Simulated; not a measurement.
# H on the F site in CsHgF₃: how the atoms around it move

H on the F site in CsHgF₃, a crystal with space group Pm3̄m: charge state −1, in a supercell of 40 atoms whose total spin moment was set to 1 μB. The atoms were relaxed with PBEsol.

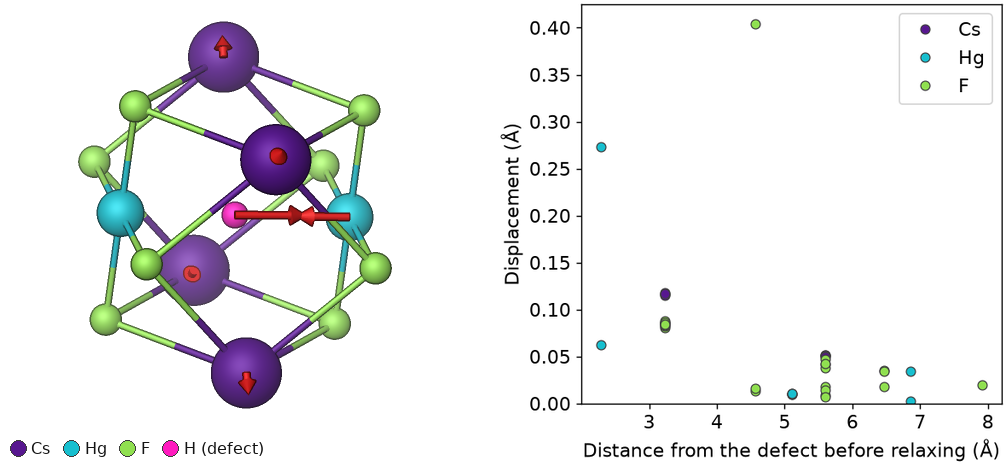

Left: the surroundings of the defect before relaxing, with arrows 4 times as long as the displacements. Right: how far each other atom moves.

The nearest neighbours of the H atom are two Hg. Some of them move toward it and others away: Hg from 2.29 Å to 1.65–2.71 Å. H itself leaves the site's centre by 0.36 Å. The largest displacement of another atom is 0.40 Å; beyond 4.6 Å, half the shortest distance between a defect and its periodic image, no atom moves by more than 0.06 Å.

Measured cost: 72 s on 4 threads of Arm Neoverse V2, shared host (relaxation of atoms, PBEsol, spin-polarised, Cs8Hg8HF23, 40 atoms, charge -1, k-mesh 1×1×1, cutoff 420 eV).
